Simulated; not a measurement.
# BH− (doublet): correlated methods under varied settings at distance B1–H2 = 1.720 Å

What do other methods and options give for BH− (doublet) at this geometry, and how long do they take?

Computed with an electronic-structure code, Gaussian basis. Level: the settings change from run to run.

17 further runs of the same task are left out: 14 that didn't finish, 3 set aside as unsound or not needed.

## Step 1: The system

The geometry derives from a PBE0/def2-TZVPD stationary point (not a proven minimum). One bond is set to the value named and the two fragments are kept rigid.

2 atoms, charge -1, spin multiplicity 2.

Atoms are counted from 1 here; the program's logs count them from 0.

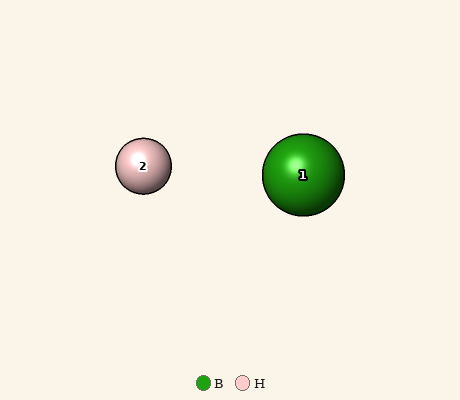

The geometry (boron green, hydrogen pink); atoms are numbered from 1 in the order of the file.

## Step 2: BCCD/cc-pVDZ

in.yaml

```yaml
crystal:
  periodic: [false, false, false]
  atoms:
    - {symbol: B, position_ang: [0.000000, 0.000000, 0.000000]}
    - {symbol: H, position_ang: [0.000000, 0.000000, 1.720000]}
basis:
  gaussian: {orbitals: cc-pVDZ}
total_charge: -1
magnetization: {spin_polarized: false, initial_magnetization: 1}
hamiltonian: {xc: {name: PBE}}
correlation: {method: bccd, electrons: outside_noble_gas}
scf: {omitted_lower_state_checks: [cluster_reference]}
output: {forces: true}
```

The run is started by

```
> dft run in.yaml --threads 1 --pin off --events-out ev --progress --plain --max-ram 2393MiB
```

The program printed (excerpt; [...] marks lines left out):

```text
Functional definition: PBE
  name "PBE"
  cite "Perdew, Burke & Ernzerhof, Phys. Rev. Lett. 77, 3865 (1996) doi:10.1103/PhysRevLett.77.3865"
  parent pbe
[...]
177 factors; integrals over basis functions are off by at most 2.0e-3 eV
[...]
mean field -685.84541440 eV, -25.2043540965 hartree, gradient 1.4e-6 eV, S^2 0.750000; 2 other end points of the search recorded, 0 dependent functions left out
1 core orbitals not correlated: weight in the atoms' cores, before any rotation towards them, 1.000 or more for the frozen orbitals, at most 0.000 for the correlated occupied ones
reference -681.88789586 eV, -25.0589179727 hartree; 3, 2 occupied and 15, 16 virtual orbitals, 177 factors
second order -2.01609801 eV of doubles, -0.15273976 eV of singles
cycle   1  -2.58227280 eV  change   -4.2e-1 eV  update   6.4e-2
[...]
cycle  12  -2.81061642 eV  change    2.6e-7 eV  update   1.2e-6
[...]
Total energy: -684.69851228 eV, -25.1622062210 hartree
Atom 0 at     0.000000     0.000000     0.000000 Å, force    -0.000000     0.000000     1.913960 eV/Å
Atom 1 at     0.000000     0.000000     1.720000 Å, force     0.000000    -0.000000    -1.913960 eV/Å
Dipole moment:     0.000000    -0.000000    -0.029778 e Å
Checks for a lower state left out: cluster_reference
```

Run time: 0.63 s. Hardware: 1 thread of Arm Neoverse V2, shared host.

From the report: correlation -2.8106 eV; largest double amplitude 0.11.

## Step 3: CASCI(7,5)/aug-cc-pVDZ

in.yaml

```yaml
crystal:
  periodic: [false, false, false]
  atoms:
    - {symbol: B, position_ang: [0.000000, 0.000000, 0.000000]}
    - {symbol: H, position_ang: [0.000000, 0.000000, 1.720000]}
basis:
  gaussian: {orbitals: aug-cc-pVDZ}
total_charge: -1
magnetization: {spin_polarized: false, initial_magnetization: 1}
correlation: {active_space: {window: {electrons: 7, orbitals: 5}, fixed_orbitals: true}}
output: {forces: true}
```

Launched as before.

The program printed (excerpt; [...] marks lines left out):

```text
Functional definition: HF
  name "HF"
  cite "Fock, Z. Phys. 61, 126 (1930) doi:10.1007/BF01340294"
  parent pbe
[...]
315 factors; integrals over basis functions are off by at most 1.1e-3 eV
[...]
mean field -682.43078075 eV, -25.0788686245 hartree, gradient 1.0e-6 eV, S^2 0.750000; 10 other end points of the search recorded, 0 dependent functions left out
reference -682.43078075 eV, -25.0788686245 hartree; 4, 3 occupied and 28, 29 virtual orbitals, 315 factors
state -682.43513267 eV, -25.0790285544 hartree
[...]
Total energy: -682.43513267 eV, -25.0790285544 hartree
Atom 0 at     0.000000     0.000000     0.000000 Å, force     0.000000     0.000000     2.155929 eV/Å
Atom 1 at     0.000000     0.000000     1.720000 Å, force    -0.000000     0.000000    -2.155929 eV/Å
Dipole moment:    -0.000000     0.000000    -0.027838 e Å
```

Run time: 0.27 s. Hardware: 1 thread of Arm Neoverse V2, shared host.

From the report: 22 determinants; active occupations 2.00, 2.00, 2.00, 1.00, 0.00.

## Step 4: BCCD(T)/6-31G

in.yaml

```yaml
crystal:
  periodic: [false, false, false]
  atoms:
    - {symbol: B, position_ang: [0.000000, 0.000000, 0.000000]}
    - {symbol: H, position_ang: [0.000000, 0.000000, 1.720000]}
basis:
  gaussian: {orbitals: 6-31G}
total_charge: -1
magnetization: {spin_polarized: true, initial_magnetization: 1}
hamiltonian: {xc: {name: PBE0}}
correlation: {method: bccd_t, electrons: outside_noble_gas}
output: {forces: true}
```

Same command.

The program printed (excerpt; [...] marks lines left out):

```text
Functional definition: PBE0
  name "PBE0"
  cite "Adamo & Barone, J. Chem. Phys. 110, 6158 (1999) doi:10.1063/1.478522"
  cite "Perdew, Burke & Ernzerhof, Phys. Rev. Lett. 77, 3865 (1996) doi:10.1103/PhysRevLett.77.3865"
  parent pbe
[...]
158 factors; integrals over basis functions are off by at most 3.4e-4 eV
[...]
mean field -685.28717708 eV, -25.1838392534 hartree, gradient 5.1e-6 eV, S^2 0.752335; 2 other end points of the search recorded, 0 dependent functions left out
1 core orbitals not correlated: weight in the atoms' cores, before any rotation towards them, 1.000 or more for the frozen orbitals, at most 0.000 for the correlated occupied ones
reference -681.17423510 eV, -25.0326914236 hartree; 3, 2 occupied and 7, 8 virtual orbitals, 158 factors
second order -1.09853972 eV of doubles, -0.05199323 eV of singles
cycle   1  -1.43607628 eV  change   -2.9e-1 eV  update   6.0e-2
[...]
cycle  14  -1.65597572 eV  change   -4.8e-7 eV  update   2.1e-7
perturbative correction -0.03029786 eV, -0.0011134257 hartree
[...]
Total energy: -682.86050868 eV, -25.0946608344 hartree
Atom 0 at     0.000000     0.000000     0.000000 Å, force    -0.000000     0.000000     1.444316 eV/Å
Atom 1 at     0.000000     0.000000     1.720000 Å, force    -0.000000     0.000000    -1.444316 eV/Å
Dipole moment:     0.000000     0.000000    -0.072972 e Å
```

It took 0.51 s on 1 thread of Arm Neoverse V2, shared host.

From the report: ⟨S²⟩ of the determinant 0.752 (pure doublet: 0.75); correlation -1.6863 eV; largest double amplitude 0.13.

## Step 5: MRCISD+Q(relaxed)(5,6)/def2-SVPD

in.yaml

```yaml
crystal:
  periodic: [false, false, false]
  atoms:
    - {symbol: B, position_ang: [0.000000, 0.000000, 0.000000]}
    - {symbol: H, position_ang: [0.000000, 0.000000, 1.720000]}
basis:
  gaussian: {orbitals: def2-SVPD}
total_charge: -1
magnetization: {spin_polarized: false, initial_magnetization: 1}
correlation: {method: fic_mrcisd_q_relaxed, electrons: valence, active_space: {window: {electrons: 5, orbitals: 6}}}
```

Same command.

The program printed (excerpt; [...] marks lines left out):

```text
Functional definition: HF
  name "HF"
  cite "Fock, Z. Phys. 61, 126 (1930) doi:10.1007/BF01340294"
  parent pbe
[...]
282 factors; integrals over basis functions are off by at most 1.1e-3 eV
[...]
mean field -681.43348177 eV, -25.0422185629 hartree, gradient 1.5e-6 eV, S^2 0.750000; 4 other end points of the search recorded, 0 dependent functions left out
reference -681.43348177 eV, -25.0422185629 hartree; 4, 3 occupied and 24, 25 virtual orbitals, 282 factors
state -682.78728199 eV, -25.0919698033 hartree
contracted CI cycle   1: correlation -0.00000000 eV, -0.0000000000 hartree, residual 8.20e0 eV
contracted CI cycle   2: correlation -1.43461760 eV, -0.0527212243 hartree, residual 2.26e0 eV
contracted CI cycle   3: correlation -1.53772701 eV, -0.0565104253 hartree, residual 9.16e-1 eV
contracted CI cycle   4: correlation -1.55621976 eV, -0.0571900212 hartree, residual 3.92e-1 eV
contracted CI cycle   5: correlation -1.56007308 eV, -0.0573316281 hartree, residual 1.79e-1 eV
contracted CI cycle   6: correlation -1.56087780 eV, -0.0573612011 hartree, residual 7.95e-2 eV
contracted CI cycle   7: correlation -1.56102669 eV, -0.0573666727 hartree, residual 3.94e-2 eV
contracted CI cycle   8: correlation -1.56106123 eV, -0.0573679419 hartree, residual 1.75e-2 eV
contracted CI cycle   9: correlation -1.56106827 eV, -0.0573682009 hartree, residual 8.21e-3 eV
contracted CI cycle  10: correlation -1.56106975 eV, -0.0573682553 hartree, residual 3.54e-3 eV
contracted CI cycle  11: correlation -1.56107006 eV, -0.0573682666 hartree, residual 1.52e-3 eV
contracted CI cycle  12: correlation -1.56107011 eV, -0.0573682686 hartree, residual 6.82e-4 eV
state -682.78728199 eV, -25.0919698033 hartree; corrected -684.42547339 eV, -25.1521722269 hartree
Total energy: -684.42547339 eV, -25.1521722269 hartree
```

Run time: 0.93 s. Hardware: 1 thread of Arm Neoverse V2, shared host.

From the report: 74 determinants; active occupations 1.95, 1.91, 1.00, 0.07, 0.06, 0.01.

## Step 6: HF/aug-cc-pVDZ

in.yaml

```yaml
crystal:
  periodic: [false, false, false]
  atoms:
    - {symbol: B, position_ang: [0.000000, 0.000000, 0.000000]}
    - {symbol: H, position_ang: [0.000000, 0.000000, 1.720000]}
basis:
  gaussian: {orbitals: aug-cc-pVDZ}
total_charge: -1
magnetization: {spin_polarized: false, initial_magnetization: 1}
hamiltonian: {xc: hf}
output: {orbitals: {seedname: orbitals}}
```

Same command.

The program printed:

```text
Functional definition: HF
  name "HF"
  cite "Fock, Z. Phys. 61, 126 (1930) doi:10.1007/BF01340294"
  parent pbe
  exchange = exact_x
  correlation = 0
352 factors; their error is unknown
mean field evaluation 1: about -680.0493 eV, gradient 1.3e1 eV
mean field evaluation 2: about -682.0273 eV, gradient 7.3e0 eV
mean field evaluation 4: about -682.3868 eV, gradient 1.1e0 eV
mean field evaluation 8: about -682.4219 eV, gradient 1.8e-2 eV
mean field evaluation 16: about -673.6015 eV, gradient 7.4e0 eV
mean field evaluation 32: about -679.6149 eV, gradient 5.1e-1 eV
mean field -682.43077892 eV, -25.0788685571 hartree, gradient 1.5e-5 eV, S^2 0.750000; 1 other end points of the search recorded, 0 dependent functions left out
reference -682.43077892 eV, -25.0788685571 hartree; 4, 3 occupied and 28, 29 virtual orbitals, 352 factors
Total energy: -682.43077892 eV, -25.0788685571 hartree
```

It took 0.09 s on 1 thread of Arm Neoverse V2, shared host.

## Step 7: CCSDT(Q) on ROHF/cc-pVTZ-DK

in.yaml

```yaml
crystal:
  periodic: [false, false, false]
  atoms:
    - {symbol: B, position_ang: [0.000000, 0.000000, 0.000000]}
    - {symbol: H, position_ang: [0.000000, 0.000000, 1.720000]}
basis:
  gaussian: {orbitals: cc-pVTZ-DK}
total_charge: -1
magnetization: {spin_polarized: false, initial_magnetization: 1}
hamiltonian: {pseudopotentials: {relativity: scalar}}
correlation: {method: ccsdt_q, electrons: outside_noble_gas, diis_vectors: 12}
```

Same command.

The program printed (excerpt; [...] marks lines left out):

```text
Functional definition: HF
  name "HF"
  cite "Fock, Z. Phys. 61, 126 (1930) doi:10.1007/BF01340294"
  parent pbe
[...]
480 factors; integrals over basis functions are off by at most 2.3e-7 eV
[...]
mean field -682.47857289 eV, -25.0806249533 hartree, gradient 2.3e-6 eV, S^2 0.750000; 4 other end points of the search recorded, 0 dependent functions left out
[...]
determinant -682.47857289 eV, -25.0806249533 hartree, with singles and doubles -685.71442518 eV, -25.1995403313 hartree
determinant -679.36094719 eV, -24.9660543218 hartree, with singles and doubles -682.63790572 eV, -25.0864803267 hartree
determinant -679.29627879 eV, -24.9636778020 hartree, with singles and doubles -682.75993991 eV, -25.0909650004 hartree
1 core orbitals not correlated: weight in the atoms' cores, before any rotation towards them, 1.000 or more for the frozen orbitals, at most 0.000 for the correlated occupied ones
reference -682.47857289 eV, -25.0806249533 hartree; 3, 2 occupied and 40, 41 virtual orbitals, 480 factors
second order -2.40208086 eV of doubles, -0.05850281 eV of singles
cycle   1  -2.89169906 eV  change   -4.3e-1 eV  update   7.2e-2
[...]
cycle  16  -3.27406060 eV  change   -8.9e-8 eV  update   2.7e-7
perturbative correction -0.00283473 eV, -0.0001041744 hartree
Total energy: -685.75546822 eV, -25.2010486354 hartree
Relativity: scalar
```

Run time: 9 s. Hardware: 1 thread of Arm Neoverse V2, shared host.

From the report: correlation -3.2769 eV; T1 0.024; largest double amplitude 0.09.

## Step 8: The runs in one table

Where basis and cores are those of an earlier FCI/aug-cc-pVDZ run (-685.5501 eV), and the state is the same kind, the miss against it is given.

| level | correlated | functions | energy (eV) | from FCI (meV) | time |
| --- | --- | --- | --- | --- | --- |
| BCCD/cc-pVDZ (on PBE orbitals) | outside noble gas | 19 | -684.6985 |  | 0.63 s |
| CASCI(7,5)/aug-cc-pVDZ |  | 32 | -682.4351 | 3115.0 | 0.27 s |
| BCCD(T)/6-31G (on PBE0 orbitals) | outside noble gas | 11 | -682.8605 |  | 0.51 s |
| MRCISD+Q(relaxed)(5,6)/def2-SVPD | valence | 28 | -684.4255 |  | 0.93 s |
| HF/aug-cc-pVDZ |  | 32 | -682.4308 | 3119.4 | 0.09 s |
| CCSDT(Q) on ROHF/cc-pVTZ-DK (relativity set) | outside noble gas | 44 | -685.7555 |  | 9 s |

## Step 9: What came out

| quantity | value |
| --- | --- |
| runs | 6 |
| quickest | HF/aug-cc-pVDZ, 0.09 s |
| slowest | CCSDT(Q) on ROHF/cc-pVTZ-DK (relativity set), 9 s |

Total energies in different bases, with other cores or another treatment of relativity can't be set against each other. CCSDT(Q) on ROHF/cc-pVTZ-DK (relativity set) took 100 times as long as HF/aug-cc-pVDZ; the jobs differ in more than the method. Hartree-Fock, CASSCF and CASCI lack dynamic correlation by design.
